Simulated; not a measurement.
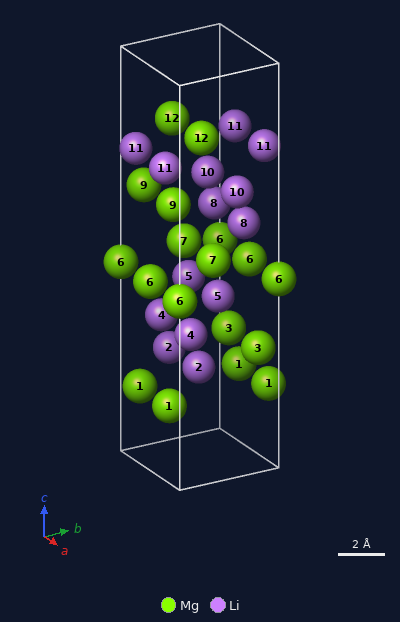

**Figure 1.** The structure (spheres-only view of the 2 × 1 repeat of the cell, with the vacuum cut short, seen slightly off an axis; atoms are numbered from 1 in the order of the input). An atom can appear more than once, as a periodic image.

## LiMg: single-point calculation

The run: single-point calculation of LiMg (slab, 12 atoms in the cell). Method and program: DFT PBE, scalar-relativistic, plane waves, PAW, no spin polarisation.

The structure derives from a Materials Project entry. It belongs to a series of runs on one base structure; here: clean surface. Figures and captions count atoms from 1; the log counts them from 0 in places.

### Input file
```yaml
crystal:
  lattice:
    - [3.47712626, 0.0, 0.0]
    - [-1.73856313, 5.4496844, 0.0]
    - [0.0, 0.0, 28.7031136136]
  atoms:
    - { symbol: Mg, position: [0.52014192, 0.04028384, 0.2961351202] }
    - { symbol: Li, position: [0.213642515, 0.42728503, 0.3346426029] }
    - { symbol: Mg, position: [0.910124335, 0.82024867, 0.3738554322] }
    - { symbol: Li, position: [0.61449878, 0.22899756, 0.4069046129] }
    - { symbol: Li, position: [0.298794985, 0.59758997, 0.4452414298] }
    - { symbol: Mg, position: [0.00127174, 0.00254348, 0.4806904342] }
    - { symbol: Mg, position: [0.7132276572, 0.4264156716, 0.5218752823] }
    - { symbol: Li, position: [0.4116117401, 0.8237159723, 0.5585392515] }
    - { symbol: Mg, position: [0.1017314844, 0.2042463774, 0.6001545152] }
    - { symbol: Li, position: [0.8175614031, 0.6355701676, 0.6277698291] }
    - { symbol: Li, position: [0.5014033886, 1.0041782988, 0.6787985431] }
    - { symbol: Mg, position: [0.2265941346, 0.4523060495, 0.7021245564] }
basis:
  ecutwfc: 420.0
  fft_grid_basis: typed
kpoints:
  mp_grid: { grid: [18, 11, 1] }
hamiltonian:
  xc: pbe
  pseudopotentials: { kind: paw }
scf:
  occupations: { method: gaussian, width: 0.1 }
output:
  forces: true
  eigenvalues: true
  band_densities:
    - { e_range: [-2.0, -1.0] }
    - { e_range: [-1.0, -0.5] }
    - { e_range: [-0.5, -0.25] }
    - { e_range: [-0.25, 0.0] }
    - { e_range: [0.0, 0.25] }
    - { e_range: [0.25, 0.5] }
    - { e_range: [0.5, 1.0] }
    - { e_range: [1.0, 1.5] }
  band_residual_tolerance: 1.0e-05
  write_potential: true
  elf: true
  write_density: true
  volumetric_format: npy
efield:
  axis: 3
  dipole_correction: true
  ramp_width: 0.04
checkpoint:
  read: start.run
  write: ck
  compress: false
  write_wavefunctions: false
  write_every: 100000
```

Run on 1 thread of Arm Neoverse V1, 112 GiB of memory available, shared host.

Launched with:
```bash
dft run input.yaml --threads 1 --pin off --max-ram 2211MiB --backend cpu --events-out ev --progress --plain --runs-dir out
```

### What the program printed
```
Engine: dft, aarch64-unknown-linux-gnu
Pseudopotentials: kind: paw
Pseudopotential: Mg, paw, valence charge 10, recommended cutoff 420 eV (normal), Mg.paw
Pseudopotential: Li, paw, valence charge 3, recommended cutoff 420 eV (normal), Li.paw
Functional definition: PBE
  parameter kappa = 0.804
  parameter beta = 0.06672455060314922
  exchange = pbe_x(kappa = kappa, mu = beta*pi^2/3)
  correlation = pbe_c(beta = beta)
Crystal: 12 atoms, lattice volume = 543.902 Å³
Basis set: ecut = 420 eV, 10665 PW (Γ), exchange–correlation on 48×80×384 points (8 copies of the dense FFT grid, shifted against one another)
Bands: 51, of which v1, the nominal top of the filled ones, is band 39 counted from 1 (38 counted from 0)
Symmetry: 1 space group operations
Space group: P1 (ITA 1), of the structure as read, at distance tolerance 8.2e-5 Å
k-points: 100 of 198 (time reversal used)
Non-local potential: Mg, projectors of the file, l = 0: 3, l = 1: 2, l = 2: 1
Non-local potential: Li, projectors of the file, l = 0: 3, l = 1: 2, l = 2: 1
PAW form: soft (Blöchl's): semilocal exchange-correlation on the pseudo side does not see the compensation charge
PAW one-centre angular grid: Mg, 110 points (default); XC on 64 Gauss nodes
PAW one-centre angular grid: Li, 110 points (default); XC on 64 Gauss nodes
Initial density: read from a saved state, or passed on in memory by an earlier SCF of this step, an earlier step, the calling program or the single point that the run made first
Stability of the state it starts from, as read at its close in the unpolarized treatment: not read negative (Ritz values of 1 − χ₀K, real part plus size of imaginary part, from 1.1 to 1.8, by its mixing steps under no symmetry)
Initial wavefunctions: pseudopotential atomic-orbital guess
Functional: x = pbe(κ = 0.804, μ = 0.2195149727645171), c = pbe(β = 0.06672455060314922)
iter 1 solved again at ethr=3.97e-5 eV; its pass at ethr=3.10e-3 eV (dr2=3.09e-2 eV) is discarded
SCF iter   1: F=—  HF=-12769.749492 eV  |F-HF|=—  |Δ(HF+E_count)|=         —  Δρ=4.94e-4  dr2=2.83e-2  ethr=3.97e-5  p=0.001 e·Å  D=4.10e-4 V/Å  ΔV_dip=-0.01 eV  dr2_dipole=1.10e-2  V_vac-E_F(+/−)=3.51/3.52 eV  ⟨swp⟩=2.4  Hψ=36233  notcnv=0
efield: sawtooth ramp at fractional position 0.9800 (handed on by an earlier solve), width 0.0400; the density the first Hamiltonian is built on has a dipole p = 0.001 e·Å; the dipole correction subtracts the counter field D = 4.10e-4 V/Å, which shifts the + side's vacuum level by -0.01 eV against the − side's; the planar-averaged density in the ramp window peaks in size at 6.5e-7 e/Å³
preconditioner: auto → LDOS  [metal: Δε(μ)=0.010 eV  Ē_g=4.284 eV  σ=0.100 eV  W_gap=0.05  n_scr=68 (ndim 8)  ℏωp=6.8 eV  f_vac=0.470  D(μ)=6.33/eV (n_scr^D=30)  β→1.0]
SCF iter   2: F=—  HF=-12769.747085 eV  |F-HF|=—  |Δ(HF+E_count)|=   2.41e-3  Δρ=1.81e-4  dr2=2.78e-4  ethr=3.63e-5  p=0.001 e·Å  D=3.06e-4 V/Å  ΔV_dip=-0.01 eV  dr2_dipole=8.24e-6  V_vac-E_F(+/−)=3.52/3.53 eV  ⟨swp⟩=1.5  Hψ=5209  notcnv=0
SCF iter   3: F=—  HF=-12769.747249 eV  |F-HF|=—  |Δ(HF+E_count)|=   1.64e-4  Δρ=3.93e-5  dr2=3.32e-5  ethr=3.56e-7  p=0.001 e·Å  D=4.57e-4 V/Å  ΔV_dip=-0.01 eV  dr2_dipole=1.15e-7  V_vac-E_F(+/−)=3.52/3.54 eV  ⟨swp⟩=2.0  Hψ=7723  notcnv=0
SCF iter   4: F=—  HF=-12769.747310 eV  |F-HF|=—  |Δ(HF+E_count)|=   6.12e-5  Δρ=1.03e-5  dr2=1.74e-6  ethr=4.26e-8  p=0.002 e·Å  D=5.53e-4 V/Å  ΔV_dip=-0.02 eV  dr2_dipole=1.19e-7  V_vac-E_F(+/−)=3.52/3.54 eV  ⟨swp⟩=2.0  Hψ=5914  notcnv=0
SCF iter   5: F=—  HF=-12769.747310 eV  |F-HF|=—  |Δ(HF+E_count)|=   4.32e-7  Δρ=3.17e-6  dr2=1.10e-7  ethr=1.28e-10  p=0.002 e·Å  D=6.06e-4 V/Å  ΔV_dip=-0.02 eV  dr2_dipole=2.93e-9  V_vac-E_F(+/−)=3.52/3.54 eV  ⟨swp⟩=29.4  Hψ=45487  notcnv=0
SCF iter   6: F=-12769.747310 eV  HF=-12769.747310 eV  |F-HF|=9.02e-10  |Δ(HF+E_count)|=   3.68e-8  Δρ=1.22e-6  dr2=9.12e-9  ethr=1.28e-10  p=0.002 e·Å  D=6.22e-4 V/Å  ΔV_dip=-0.02 eV  dr2_dipole=1.47e-10  V_vac-E_F(+/−)=3.52/3.54 eV  ⟨swp⟩=17.9  Hψ=35501  notcnv=0
SCF 1 converged in 6 iterations: F = -12769.747310 eV  dr2 = 9.12e-9
  greatest PAW one-centre occupation: 1.000 electrons in one spin orbital (limit 2), on the Mg atom at site 2 (counted from 0), in its partial waves of l = 0
WARN: The output density's exchange-correlation potential varies sharply where the density is thin. Do not read a vacuum level from v_tot or v_xc, or from such a field of the output density. On a cell that repeats whose density bears no net charge and no dipole along the vacuum's axis use v_es (v_loc + v_h of the components); under efield.dipole_correction with no amplitude use v_es + v_field, which holds any external_charges[].barrier, or the levels of the report's work_function block, which leave it out; under a non-zero efield.amplitude the vacuum is tilted and has no level; on a cell that repeats and bears such a dipole with no correction it is tilted too, and efield.dipole_correction with no amplitude gives each side of its ramp a level where efield: is served; in a cell that repeats whose density bears a net charge (total_charge, or a fill off its count) it is curved and has none; of a slab under crystal.periodic whose density bears no net charge use v_es, which has a level on each side, short of where the two are joined; of another it falls or rises all the way out and has none; of a slab beside external_charges read slab_vacuum_level instead, which it has where they leave it neutral. The grid or the basis barely resolves most such structure, and the values can differ between equally converged runs; as a rule a tighter scf.convergence.dr2_threshold does not remove it. Where the density itself ripples (under the LDA too) a higher basis.ecutwfc lessens it. The files hold the spikes' plane waves up to the density's cutoff. Files: v_tot_of_output_density and the like, and their columns of v_z.tsv (output.write_potential); v_xc_of_output_density and the like, and their columns of v_comp_z.tsv (output.write_potential_components). Measured: with its Gaussian average of σ = 0.25 Å subtracted twice, the exchange-correlation potential is over 0.1 eV at 10 of the grid points where the equally averaged density (valence and model cores) is under 1e-3 e/Å³, and 0.203 eV at the most among them, at an averaged density of 7.4e-9 e/Å³. See output.write_potential in the manual, Limitations
SCF converged after 6 iterations
Free energy (F): -12769.747310 eV
Harris-Foulkes:  -12769.747310 eV  (|F-HF|=9.02e-10)
Internal energy: -12769.715577 eV  (E = F + TS)
E sigma→0 (E₀):  -12769.731444 eV
Entropy (-TS):   -0.031733 eV (-2.644 meV/atom)
Fermi energy:    -0.183898 eV
Dipole field:    D = 0.000632 V/Å  (p = 0.001898 e·Å, saw-weighted, corrected)
Work function:   Φ+ = 3.5233 eV   Φ− = 3.5414 eV
Levels:          The Fermi level and band energies are counted from a zero that moves with the ramp; work functions are not
--- Per-component energies (eV) ---
  E_band       = -3062.676289
  E_kinetic    = 574.175792
  E_local      = -52071.837964  (includes V_loc(G=0)·N_el)
  E_nonlocal   = 376.210627
  E_hartree    = 24300.955299
  E_xc         = -228.707967
  E_vxc        = -294.766280  (∫ρ·V_xc dr)
  E_paw        = -1882.552242  (= ΣΔE_a)
  E_vpaw       = -248.376990  (= ΣTr[D̂ρ^β])
  E_aug_tail   = 0.000085  (compensation charges beyond the density's cutoff)
  E_efield     = 0.000001  (sawtooth field / dipole correction)
  E_vefield    = 0.001741  (∫n·V_field dr)
  E_ewald      = 16162.040792
  E_smearing   = -0.031733  (= −TS)
  E_closure    = 0.000000  (closes the sum)
  Σ components = -12769.747310   (vs F -12769.747310, Δ=0.00e0)
--- Forces (eV/Å), atoms counted from 1 ---
  atom   1  Mg     0.00003422    -0.14550170    -0.00365006
  atom   2  Li     0.00026679     0.07813542    -0.11611322
  atom   3  Mg     0.00053675     0.00505753     0.03609197
  atom   4  Li    -0.00018432     0.02176562     0.05687011
  atom   5  Li     0.00019072    -0.00345416    -0.01364137
  atom   6  Mg    -0.00086611     0.01976332     0.07430619
  atom   7  Mg    -0.00113350     0.01306331    -0.05518194
  atom   8  Li     0.00078461     0.00402446    -0.02716218
  atom   9  Mg     0.00105114    -0.01356828     0.02155951
  atom  10  Li    -0.00018112     0.01492264     0.01693799
  atom  11  Li     0.00191236    -0.01985230     0.00510184
  atom  12  Mg    -0.00241155     0.02565339     0.00488547
  max |Σ_I F_I| component: 9.24e-6 eV/Å
--- Band table (eV; the first three rows and the last of 100) ---
  k-point 0: bands = ["-76.6443", "-76.6224", "-76.0778", "-76.0530", "-76.0489", "-76.0405", "-46.8663", "-46.7111", "-46.4638", "-46.4460", "-46.4286", "-46.3991", "-43.4208", "-43.4086", "-43.4014", "-43.3797", "-43.3703", "-43.3529", "-42.8364", "-42.8305", "-42.8272", "-42.8134", "-42.8046", "-42.8033", "-42.8025", "-42.8021", "-42.8018", "-42.7941", "-42.7916", "-42.7870", "-5.7362", "-5.0489", "-4.4687", "-3.3409", "-2.3759", "-1.2601", "-0.9595", "-0.7606", "-0.5279", "-0.3268", "0.1207", "0.3285", "0.6734", "1.6503", "2.0765", "2.1453", "2.7743", "2.8783", "3.1315", "3.6098", "3.7892"]
  k-point 1: bands = ["-76.6443", "-76.6224", "-76.0778", "-76.0530", "-76.0489", "-76.0405", "-46.8663", "-46.7111", "-46.4638", "-46.4460", "-46.4286", "-46.3991", "-43.4208", "-43.4086", "-43.4014", "-43.3797", "-43.3703", "-43.3529", "-42.8364", "-42.8305", "-42.8272", "-42.8134", "-42.8046", "-42.8033", "-42.8025", "-42.8021", "-42.8017", "-42.7940", "-42.7916", "-42.7871", "-5.7031", "-5.0236", "-4.4398", "-3.3241", "-2.3738", "-1.7797", "-1.0050", "-0.8607", "-0.5065", "-0.2398", "0.2043", "0.4191", "0.8985", "1.6634", "2.0804", "2.1909", "2.7308", "2.9492", "3.4479", "3.5594", "3.7350"]
  k-point 2: bands = ["-76.6443", "-76.6224", "-76.0778", "-76.0530", "-76.0489", "-76.0405", "-46.8663", "-46.7111", "-46.4638", "-46.4459", "-46.4287", "-46.3991", "-43.4208", "-43.4086", "-43.4014", "-43.3797", "-43.3703", "-43.3529", "-42.8364", "-42.8305", "-42.8272", "-42.8134", "-42.8045", "-42.8033", "-42.8026", "-42.8021", "-42.8016", "-42.7939", "-42.7915", "-42.7875", "-5.6053", "-4.9516", "-4.3557", "-3.2890", "-2.4601", "-2.3215", "-1.4556", "-1.1366", "-0.6072", "-0.1956", "0.3863", "0.6767", "1.2065", "1.8617", "2.2347", "2.3541", "2.8480", "3.0965", "3.4228", "3.6982", "3.8834"]
  k-point 99: bands = ["-76.6440", "-76.6221", "-76.0775", "-76.0528", "-76.0486", "-76.0403", "-46.8650", "-46.7096", "-46.4617", "-46.4420", "-46.4300", "-46.3985", "-43.4203", "-43.4081", "-43.4009", "-43.3793", "-43.3761", "-43.3586", "-42.8356", "-42.8340", "-42.8298", "-42.8130", "-42.8093", "-42.8080", "-42.8040", "-42.8023", "-42.8020", "-42.7942", "-42.7928", "-42.7897", "-2.9183", "-2.4408", "-2.1529", "-1.9585", "-1.5303", "-1.2441", "-0.7525", "-0.5628", "-0.3767", "-0.1054", "0.1546", "0.5056", "0.9224", "1.0086", "1.4940", "1.9271", "2.1572", "2.5292", "2.6058", "2.7878", "3.0893"]
--- Band densities, each state counted as filled ---
  window                                       electrons  max residual (eV)  cut levels
  e_range: [-2, -1]                             3.929293             3.4e-9           0
  e_range: [-1, -0.5]                           2.191919             3.0e-9           0
  e_range: [-0.5, -0.25]                        1.818182             3.3e-9           0
  e_range: [-0.25, 0]                           1.434343             5.2e-9           0
  e_range: [0, 0.25]                            1.565657             3.5e-6           0
  e_range: [0.25, 0.5]                          1.232323             5.0e-6           0
  e_range: [0.5, 1]                             2.353535             3.4e-6           0
  e_range: [1, 1.5]                             2.727273             3.5e-6           0
```

### File band_densities.tsv
```
# window	n_electrons	max_residual_ev	n_cut_levels
# fermi_ev = -0.183898
# range_zeros_ev = -0.183898
# range_zeros_ev: from where a range's energies are measured, in spin up and in spin down where the run solves two channels
e_range_-2_-1	3.929293	3.406e-9	0
e_range_-1_-0.5	2.191919	3.017e-9	0
e_range_-0.5_-0.25	1.818182	3.347e-9	0
e_range_-0.25_0	1.434343	5.188e-9	0
e_range_0_0.25	1.565657	3.484e-6	0
e_range_0.25_0.5	1.232323	4.987e-6	0
e_range_0.5_1	2.353535	3.441e-6	0
e_range_1_1.5	2.727273	3.539e-6	0
```

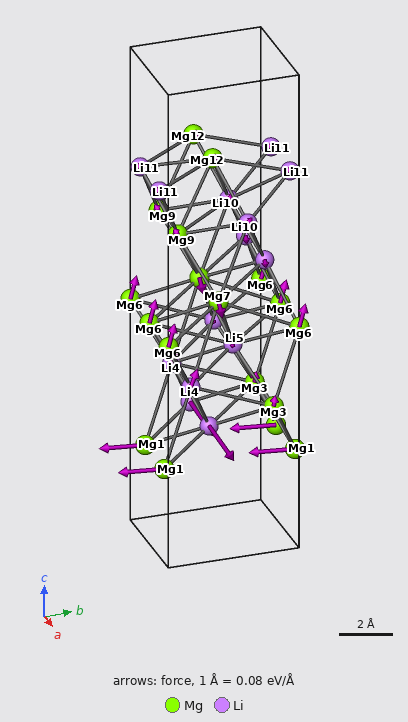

**Figure 2.** Forces on the atoms as pink arrows (ball-and-stick view of the 2 × 1 repeat of the cell, with the vacuum cut short, seen slightly off an axis; atoms are numbered from 1 in the order of the input). The largest act on Mg1 (0.15 eV/Å); Li2 (0.14 eV/Å); Mg6 (0.08 eV/Å); Li4 (0.06 eV/Å), among others. The geometry is not a stationary point of this energy.

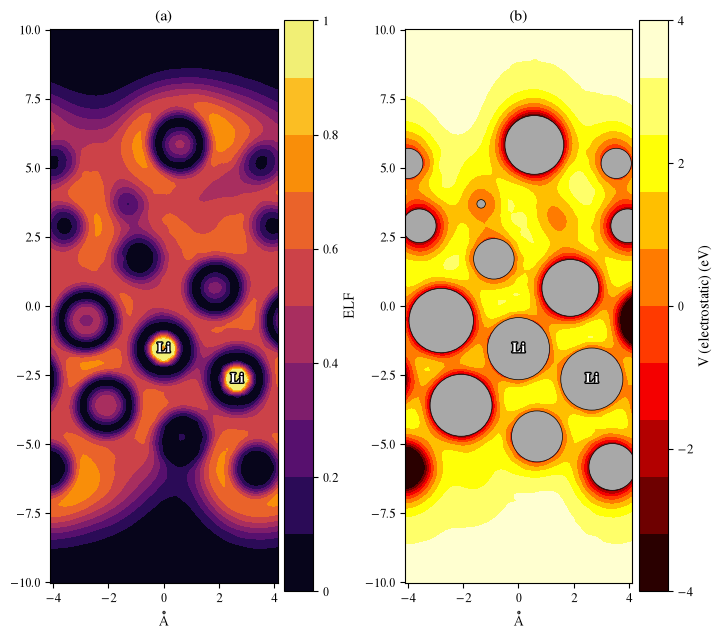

**Figure 3.** (a) electron localisation function; (b) electrostatic potential (local pseudopotential plus Hartree) felt by an electron on the (110) plane of the calculation cell, a cut from vacuum to vacuum. Grey discs, where drawn, cover atomic cores. Atoms in the plane: Li. Li–Li (2.88 Å): the ELF is about 0.40 at the midpoint, which marks metallic bonding. The strong features right at Li lie inside the PAW spheres (semicore, d or f shells) and say nothing about bonding. In a PAW calculation such maps are meaningful between the atoms, not at the nuclei.

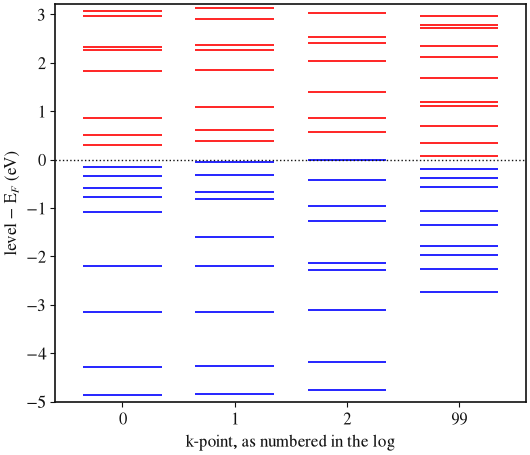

**Figure 4.** Kohn–Sham levels near the Fermi level (dotted) at the few k-points that the log prints; levels within 0.02 eV of each other stand side by side. The system is metallic on the full mesh.

### Summary

- outcome: converged
- electrons treated: 78
- free energy: −12769.7473 eV
- work function, top face: 3.52 eV
- work function, bottom face: 3.54 eV
- Fermi energy: −0.184 eV
- gap on the k-point mesh: none (metallic)
- work function (upper face): 3.52 eV
- largest force (length of the vector): 0.146 eV/Å
- wall time: 9.5 min
- peak memory: 1.8 GiB

Notes on the run: the exchange-correlation potential is rough where the density is thin.
